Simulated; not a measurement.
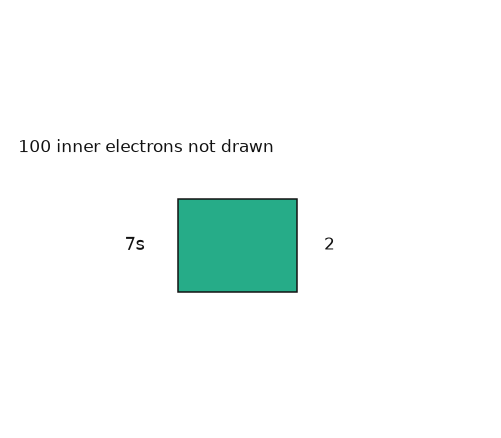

*The outer shells as the input fills them: a box for each of the 2l + 1 orbitals, shaded by the share of the shell that is filled, with the electron count at the right.*

# Atomic calculation for Rf²⁺

Rf²⁺ (Z = 104, 102 electrons) in the configuration [Rn] 5f14 7s2. Computed at this level: scalar-relativistic Kohn-Sham, PBEsol, spin-polarised, spherical densities, finite nucleus (the in-house radial solver).

Input file:
```
Z 104
configuration [Rn] 5f14 7s2
relativity scalar-relativistic
functional pbe_sol,pbe_sol
spin polarised
nucleus finite rms 5.9532 fm
c 137.035999084
```

Energies in input and log are in hartree, lengths in bohr (the nuclear radius in fm).

Hardware: 1 CPU thread, shared host.

The run was one of a batch that the task file lists, launched with:
```bash
python <driver script> task.json out
```

The program's output:
```
1s      1   1.0000       -5792.25719776
2s      1   1.0000       -1138.81468680
2p      1   3.0000        -897.70572037
3s      1   1.0000        -298.93195395
3p      1   3.0000        -233.77412880
3d      1   5.0000        -187.71571628
4s      1   1.0000         -81.94743611
4p      1   3.0000         -60.78155603
4d      1   5.0000         -43.23057207
4f      1   7.0000         -25.94214600
5s      1   1.0000         -19.93561536
5p      1   3.0000         -13.05324683
5d      1   5.0000          -6.91915828
5f      1   7.0000          -1.33586742
6s      1   1.0000          -3.53303127
6p      1   3.0000          -1.91132587
7s      1   1.0000          -0.74838938
1s      2   1.0000       -5792.25719776
2s      2   1.0000       -1138.81468680
2p      2   3.0000        -897.70572037
3s      2   1.0000        -298.93195395
3p      2   3.0000        -233.77412880
3d      2   5.0000        -187.71571628
4s      2   1.0000         -81.94743611
4p      2   3.0000         -60.78155603
4d      2   5.0000         -43.23057207
4f      2   7.0000         -25.94214600
5s      2   1.0000         -19.93561536
5p      2   3.0000         -13.05324683
5d      2   5.0000          -6.91915828
5f      2   7.0000          -1.33586742
6s      2   1.0000          -3.53303127
6p      2   3.0000          -1.91132587
7s      2   1.0000          -0.74838938
Etot -38451.45678553844
Ekin 48084.320704778904
Encl -99912.87846122954
Eh 13960.50775069573
Exc -583.4067797835281
err 1.1428208183377159e-08
it 16
```

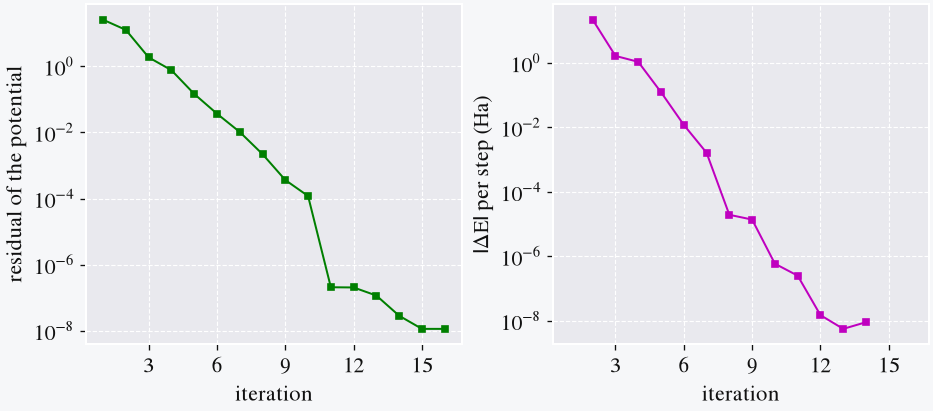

*Convergence: residual of the potential and change of the energy from step to step (the smallest changes aren't drawn) against the iteration.*

The residual falls almost steadily, with no more than small rises or pauses. It goes from 26 to 1.1×10⁻⁸ in 16 steps.

Orbitals:

```
orbital  occupation  energy (eV)  ⟨r⟩ (bohr)  outer maximum (bohr)
  1s up           1    −157615.3     0.01124               0.00636
1s down           1    −157615.3     0.01124               0.00636
  2s up           1     −30988.7     0.04713                0.0395
2s down           1     −30988.7     0.04713                0.0395
  2p up           3     −24427.8     0.04577                0.0352
2p down           3     −24427.8     0.04577                0.0352
  3s up           1      −8134.4      0.1222                 0.113
3s down           1      −8134.4      0.1222                 0.113
  3p up           3      −6361.3      0.1295                 0.119
3p down           3      −6361.3      0.1295                 0.119
  3d up           5      −5108.0      0.1187                0.0980
3d down           5      −5108.0      0.1187                0.0980
  4s up           1      −2229.9      0.2616                 0.250
4s down           1      −2229.9      0.2616                 0.250
  4p up           3      −1654.0      0.2876                 0.274
4p down           3      −1654.0      0.2876                 0.274
  4d up           5      −1176.4      0.2970                 0.276
4d down           5      −1176.4      0.2970                 0.276
  4f up           7     −705.922      0.2851                 0.235
4f down           7     −705.922      0.2851                 0.235
  5s up           1     −542.476      0.5252                 0.505
5s down           1     −542.476      0.5252                 0.505
  5p up           3     −355.197      0.5997                 0.569
5p down           3     −355.197      0.5997                 0.569
  5d up           5     −188.280      0.6882                 0.632
5d down           5     −188.280      0.6882                 0.632
  6s up           1      −96.139       1.139                  1.05
6s down           1      −96.139       1.139                  1.05
  6p up           3      −52.010       1.441                  1.28
6p down           3      −52.010       1.441                  1.28
  5f up           7      −36.351      0.9361                 0.742
5f down           7      −36.351      0.9361                 0.742
  7s up           1      −20.365       2.820                  2.54
7s down           1      −20.365       2.820                  2.54
```

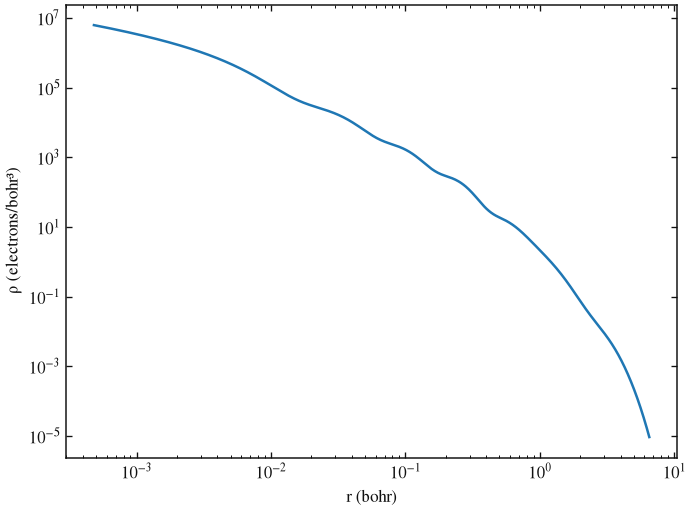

*The electron density ρ(r) on a logarithmic scale.*

The density falls from 6.3×10⁶ electrons/bohr³ at the inner end (r = 0.00048 bohr) to 0.001 at r = 4.24 bohr, a common measure of the size of an atom or ion. The highest occupied orbital, 7s (⟨r⟩ = 2.82 bohr, −20.4 eV), is also the most diffuse and sets the fall-off far out: over the last part drawn ln ρ falls by 2.1 per bohr, against 2√(−2ε) = 2.4 for the pure exponential. The steps in the slope mark the shells; the radial density has its minima at 0.014, 0.062, 0.17 and 0.48 bohr.

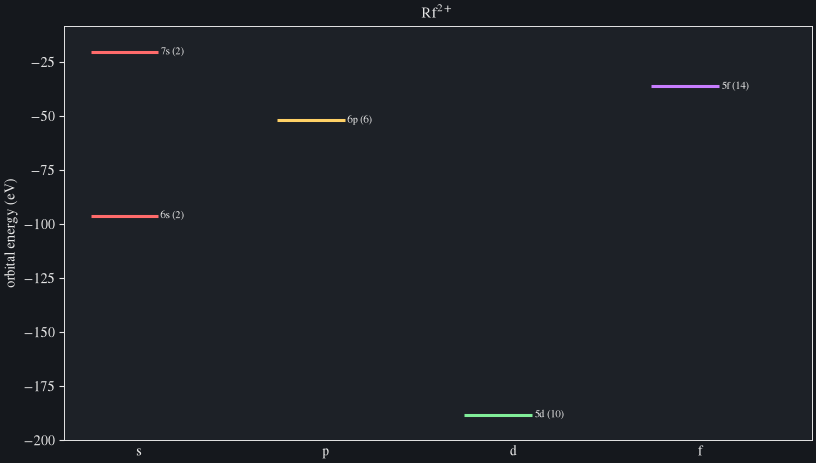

*The outer levels are drawn by angular momentum (occupations in brackets).*

The highest occupied level is 7s at −20.4 eV. The highest 3 occupied levels, from the top down, are 7s (−20.4 eV), 5f (−36.4 eV), 6p (−52.0 eV).

Results in brief:

```tsv
quantity	value
outcome	converged
total energy	−38451.4568 hartree
kinetic energy	48084.3207 hartree
electron–nucleus energy	−99912.8785 hartree
Hartree energy	13960.5078 hartree
exchange–correlation energy	−583.406780 hartree
radius at density 0.001 e/bohr³	4.24 bohr
SCF iterations	16
```

The run behind this took 0.47 s of wall time on one thread (processor not recorded).
